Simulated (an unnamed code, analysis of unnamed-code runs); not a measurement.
# Migration in AlGaN2 (P3m1): V_Ga hop (3.1 Å), charge −3, part 5 of 5

Wanted: path and barrier of a jump of Ga in AlGaN2 (P3m1) at charge −3. The case: V_Ga hop (3.1 Å), in a cell of 72 host atoms with 1 Ga taken out.

unnamed code; plane-wave PAW DFT, PBEsol; nudged elastic band between two relaxed defect structures at fixed charge in a uniform background.

So far, barrier forward (eV): step 4 (nudged elastic band, charge −3, PBEsol) 2.07; step 6 (barrier from single points, PBEsol, denser k-mesh) 2.10; step 8 (barrier from single points, LDA, LDA PBEsol, analysis of unnamed-code runs) 2.24; step 10 (barrier from single points, r2SCAN) 2.28.

### 11. Single point at the top of the path, PBEsol

A single point at the top of the band gives the levels near the gap and the populations there.

This step: plane-wave PAW DFT, PBEsol; single point of a defect supercell on a structure of the PBEsol path.

Contents of qm3.top.probe/input.yaml:

```yaml
crystal:
  lattice:
    - [9.44005648, 0.0, 0.0]
    - [-4.72002824, 8.17532872, 0.0]
    - [0.0, 0.0, 10.19263602]
  atoms:
    - { symbol: Al, position: [0.00452901, 0.0084296, 0.50052574] }
    - { symbol: Ga, position: [0.22559739, 0.11518645, 0.25019431] }
    - { symbol: "N", position: [0.22528403, 0.11159716, 0.05864979] }
    - { symbol: "N", position: [0.00201717, 0.0041395, 0.31371577] }
    - { symbol: Al, position: [0.00289808, 0.00516275, 0.99956135] }
    - { symbol: Ga, position: [0.23539642, 0.12472299, 0.7528688] }
    - { symbol: "N", position: [0.22597508, 0.11340442, 0.55755338] }
    - { symbol: "N", position: [0.00857953, 0.01652212, 0.81538226] }
    - { symbol: Al, position: [-0.00411894, 0.34011228, 0.51163301] }
    - { symbol: Ga, position: [0.22104934, 0.44259915, 0.25184063] }
    - { symbol: "N", position: [0.2218073, 0.4428242, 0.06052101] }
    - { symbol: "N", position: [-0.00062007, 0.33538898, 0.31990658] }
    - { symbol: Al, position: [-0.00142351, 0.33526841, 0.99312092] }
    - { symbol: Ga, position: [0.2180234, 0.43698683, 0.75411954] }
    - { symbol: "N", position: [0.22283957, 0.44500523, 0.55762149] }
    - { symbol: "N", position: [0.00165585, 0.33708829, 0.81496162] }
    - { symbol: Al, position: [-0.00376341, 0.66571188, 0.50079862] }
    - { symbol: Ga, position: [0.21936756, 0.77577787, 0.24666593] }
    - { symbol: "N", position: [0.2179812, 0.77298117, 0.05420921] }
    - { symbol: "N", position: [-0.0009109, 0.6688474, 0.31331901] }
    - { symbol: Al, position: [-0.0067773, 0.66142489, 0.99295009] }
    - { symbol: Ga, position: [0.20602683, 0.76210511, 0.74881407] }
    - { symbol: "N", position: [0.21945995, 0.77427357, 0.55549774] }
    - { symbol: "N", position: [-0.01747291, 0.66515685, 0.80861745] }
    - { symbol: Al, position: [0.33113106, -0.0025466, 0.5019715] }
    - { symbol: Ga, position: [0.55231149, 0.1049877, 0.2480622] }
    - { symbol: "N", position: [0.55100417, 0.10114262, 0.05852673] }
    - { symbol: "N", position: [0.33068726, -0.00281796, 0.31479118] }
    - { symbol: Al, position: [0.33080681, -0.00368954, 0.99649743] }
    - { symbol: Ga, position: [0.55143553, 0.10269824, 0.74910756] }
    - { symbol: "N", position: [0.55344899, 0.10609351, 0.55455172] }
    - { symbol: "N", position: [0.32441515, -0.01198042, 0.81137753] }
    - { symbol: Al, position: [0.34480133, 0.34046275, 0.51171695] }
    - { symbol: Ga, position: [0.55574107, 0.4451629, 0.25009115] }
    - { symbol: "N", position: [0.55721169, 0.44407235, 0.06010003] }
    - { symbol: "N", position: [0.33551956, 0.33547779, 0.31995603] }
    - { symbol: Al, position: [0.33735194, 0.33563407, 0.99301255] }
    - { symbol: "N", position: [0.57083335, 0.44850787, 0.55265684] }
    - { symbol: "N", position: [0.33444309, 0.33728455, 0.81497601] }
    - { symbol: Al, position: [0.33242161, 0.66483007, 0.50116305] }
    - { symbol: Ga, position: [0.5557882, 0.77590939, 0.24670694] }
    - { symbol: "N", position: [0.55542616, 0.77305328, 0.05430002] }
    - { symbol: "N", position: [0.3335755, 0.66784787, 0.31369703] }
    - { symbol: Al, position: [0.33126826, 0.6625894, 0.99841413] }
    - { symbol: Ga, position: [0.55514816, 0.76182953, 0.74891667] }
    - { symbol: "N", position: [0.55527621, 0.77435285, 0.55558385] }
    - { symbol: "N", position: [0.33191864, 0.66484647, 0.81338839] }
    - { symbol: Al, position: [0.66669769, -0.00252651, 0.50203388] }
    - { symbol: Ga, position: [0.88925508, 0.11502504, 0.2502478] }
    - { symbol: "N", position: [0.8872483, 0.11129897, 0.05871991] }
    - { symbol: "N", position: [0.66616998, -0.00267915, 0.31486175] }
    - { symbol: Al, position: [0.66582805, -0.00378831, 0.9964998] }
    - { symbol: Ga, position: [0.88953923, 0.12425513, 0.7529923] }
    - { symbol: "N", position: [0.88844472, 0.11320871, 0.55763746] }
    - { symbol: "N", position: [0.66332372, -0.01213234, 0.81131963] }
    - { symbol: Al, position: [0.66449184, 0.32882726, 0.49325046] }
    - { symbol: Ga, position: [0.88874513, 0.44495031, 0.24990985] }
    - { symbol: "N", position: [0.88747812, 0.44369322, 0.05979237] }
    - { symbol: "N", position: [0.66337657, 0.32742157, 0.30784254] }
    - { symbol: Al, position: [0.66330689, 0.32676256, 1.00132809] }
    - { symbol: Ga, position: [0.7453692, 0.48868269, 0.72993351] }
    - { symbol: "N", position: [0.87841768, 0.4479675, 0.55295048] }
    - { symbol: "N", position: [0.64968862, 0.30440398, 0.82694733] }
    - { symbol: Al, position: [0.66968258, 0.66599915, 0.50096488] }
    - { symbol: Ga, position: [0.8903221, 0.78135009, 0.24701559] }
    - { symbol: "N", position: [0.89045886, 0.78019132, 0.05611495] }
    - { symbol: "N", position: [0.66914894, 0.66910172, 0.31348939] }
    - { symbol: Al, position: [0.66809197, 0.66156429, 0.99284901] }
    - { symbol: Ga, position: [0.90186295, 0.80492436, 0.74949701] }
    - { symbol: "N", position: [0.89389017, 0.78677778, 0.55489589] }
    - { symbol: "N", position: [0.6815984, 0.66544985, 0.80877644] }
total_charge: -3
basis:
  ecutwfc: 420
  xc_grid: 2
hamiltonian:
  xc: pbesol
kpoints:
  mp_grid: { grid: [1, 1, 1], shift: [0.25, 0.25, 0.25] }
scf:
  occupations: { method: fixed }
  max_iter: 150
output:
  forces: true
  eigenvalues: true
  eigenstates: { localisation: true }
  populations: true
  write_density: true
  write_potential: true
  volumetric_format: npy
  elf: true
checkpoint:
  write: "../qm3.top.probe.run"
  compress: false
  write_wavefunctions: false
  write_every: 100000
```

The run is started by

```console
$ dft run input.yaml --threads 4 --pin off --max-ram 14131MiB --backend cpu --events-out ev --progress --plain --runs-dir out
```

Numbers of over 12 decimals in the logs are rounded to 6 here.

The program printed:

```text
[...]
Crystal: 71 atoms, lattice volume = 786.622 Å³
Basis set: ecut = 420 eV, 15335 PW (Γ), exchange–correlation on 128×128×144 points (8 copies of the dense FFT grid, shifted against one another)
Bands: 300, of which v1, the nominal top of the filled ones, is band 229 counted from 1 (228 counted from 0)
Symmetry: 1 space group operations
[...]
k-points: 1
[...]
SCF iter   1: F=—  HF=-86741.986178 eV  |F-HF|=—  |Δ(HF+E_count)|=         —  Δρ=2.99e-2  dr2=5.91e0  ethr=1.77e-3  ⟨swp⟩=5.0  Hψ=1086  notcnv=0  defer=67
[...]
SCF iter  10: F=-86739.831306 eV  HF=-86739.831306 eV  |F-HF|=6.27e-9  |Δ(HF+E_count)|=   3.58e-7  Δρ=2.33e-6  dr2=4.39e-8  ethr=2.18e-11  ⟨swp⟩=17.0  Hψ=2652  notcnv=0
SCF 1 converged in 10 iterations: F = -86739.831306 eV  dr2 = 4.39e-8
[...]
SCF converged after 10 iterations
Free energy (F): -86739.831306 eV
[...]
[... 3 atoms left out ...]
  atom  60  Al     0.00143632    -0.00570694    -0.00522493
  atom  61  Ga    -0.01007683    -0.00931468    -0.03374923
  atom  62  N     -0.00348918    -0.00020752     0.00222184
  atom  63  N      0.00051800    -0.00286565     0.02610998
  [... 5 atoms left out ...]
  atom  69  Ga     0.01118799    -0.01282219     0.00930892
  [... 1 atom left out ...]
  atom  71  N     -0.00892583     0.00670050     0.00427086
  max |Σ_I F_I| component: 8.51e-5 eV/Å
--- Band table (eV) ---
[...]
--- Löwdin populations: 71 sites ---
  site symbol       q [e]
     0     Al      1.9429
     1     Ga     12.3093
  [... 21 atoms left out ...]
    23      N      5.8021
  [... 5 atoms left out ...]
    29     Ga     12.2935
  [... 7 atoms left out ...]
    37      N      5.9658
  [... 17 atoms left out ...]
    55     Al      1.9600
  [... 3 atoms left out ...]
    59     Al      1.9462
    60     Ga     12.2656
    61      N      5.9659
    62      N      5.8629
  [... 5 atoms left out ...]
    68     Ga     12.3375
  [... 1 atom left out ...]
    70      N      5.8062
  spilling = 0.004320 (of n_electrons = 458.000000)
[key lines of the parts left out:]
Fermi energy:    9.487794 eV
```

Wall time 26 s (4 threads of Arm Neoverse V2, shared host); peak memory 1.5 GiB; 89 s of CPU time.

Numbers from this step:

* free energy: -86739.8313 eV

From eigenstates.tsv, first k-point; energies on the run's zero. The participation number counts the atoms that a state is spread over, of 71; bands count from 0.

```tsv
spin	band	energy (eV)	occupation	participation	largest share on	share
both	223	7.812	2.00	22.6	N71	0.12
both	224	7.868	2.00	20.2	N38	0.13
both	225	8.083	2.00	11.6	N62	0.16
both	226	8.499	2.00	8.6	N39	0.26
both	227	8.663	2.00	6.9	N63	0.27
both	228	9.488	2.00	4.5	N16	0.31
both	229	12.000	0.00	18.2	Ga61	0.19
both	230	12.317	0.00	48.7	Ga61	0.07
both	231	12.616	0.00	65.6	Al21	0.02
both	232	12.742	0.00	63.8	Ga18	0.03
both	233	12.902	0.00	49.5	N51	0.04
```

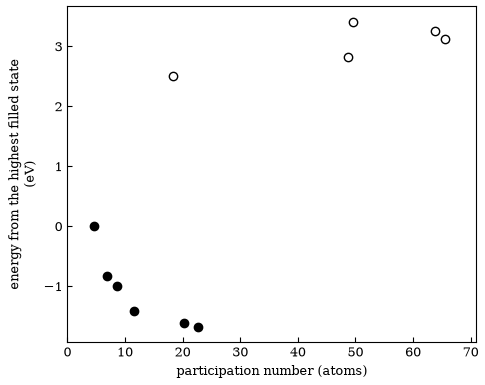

States next to the filling edge at the first k-point: energy against spread. Filled marks are occupied, open marks empty.

Under PBEsol at one point at (¼, ¼, ¼), the highest filled state is spread over 5 of 71 atoms, and the lowest empty one, 2.51 eV above it, is spread over 18 of 71 atoms.

Löwdin populations of the atoms near the centre, and their excess over far atoms of the same element, which can also hold differences between inequivalent host sites (the log counts sites from 0):

```tsv
atom	distance from the centre (Å)	electrons	excess
Ga61	0.41	12.266	-0.045
N63	1.40	5.863	0.011
N24	2.37	5.802	-0.050
N71	2.38	5.806	-0.046
N38	2.47	5.966	0.114
N62	2.47	5.966	0.114
Al60	2.75	1.946	0.002
Al56	2.77	1.960	0.016
```

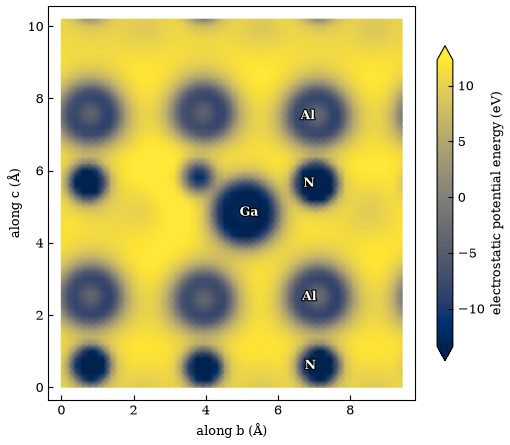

Electrostatic potential energy in the bc plane at fractional x = 0.722, through the centre, with atoms of Ga and Al and N within 0.45 Å of it. With pseudopotentials it is smooth inside the atoms' cores, unlike the true potential.

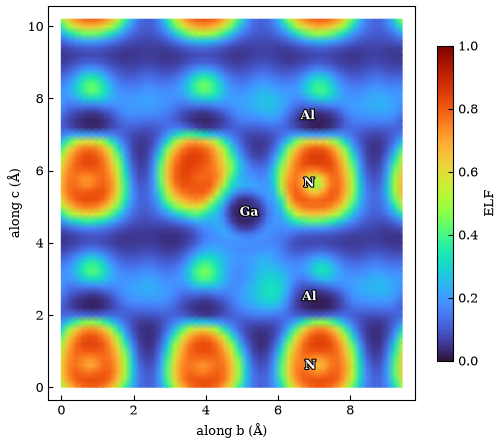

ELF in the bc plane at fractional x = 0.722, through the centre, with atoms of Ga and Al and N within 0.45 Å of it. It is the smooth field of the valence electrons, not physical close to the nuclei.

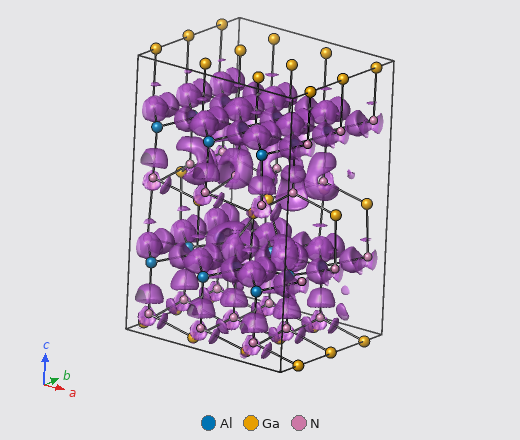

Surface of ELF = 0.82.

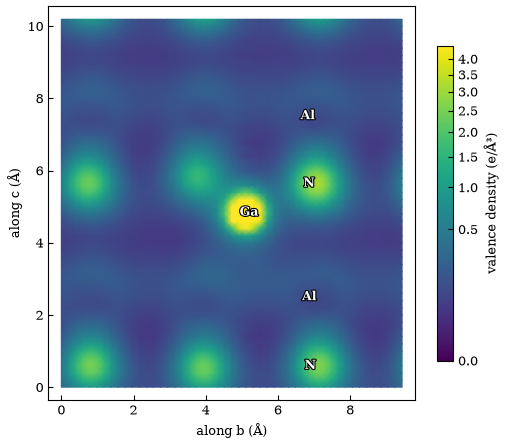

Valence density in the bc plane at fractional x = 0.722, through the centre, with atoms of Ga and Al and N within 0.45 Å of it. It is the smooth field of the valence electrons, not physical close to the nuclei. The colour scale is stretched toward low values.

The distance between the highest filled and the lowest empty level goes from 2.97 eV at the start to 2.51 eV at the top.

### 12. Outcome

| Property | Result |
| --- | --- |
| barrier forward | 2.07 eV |
| barrier backward | 2.07 eV |
| end less start | 0.00 eV |
| hop length | 3.02 Å |
| band iterations, as the log counts them | 7 |
| barrier from single points, PBEsol, denser k-mesh | 2.10 eV |
| barrier from single points, LDA | 2.24 eV |
| barrier from single points, r2SCAN | 2.28 eV |

The top of the band lies 2.07 eV above the start and 2.07 eV above the end, which are alike in energy and neighbours. With an assumed prefactor of 1e13 per second it gives one hop a second along this one path at about 800 K; whether such hops link up through the crystal wasn't checked. Across functionals on this path (PBEsol 2.069, LDA 2.235 and r2SCAN 2.277 eV) the forward values spread by 0.208 eV. The order of the top as a saddle was not checked for all atoms, so a bent path could be lower. No image-charge correction is applied; it largely cancels along a path if the charge stays localised alike. What this leaves open: one k-point off the zone centre stands for the whole zone.

[Logs are printed without paths, hosts, clocks, repeated set-up lines and the standing remarks that a program may print on its own settings, such as how far it seeks lower states.]

[Hosts, paths, dates, database ids (printed as entryN), source tags and the programs' standing remarks are cut or masked in the printed files.]
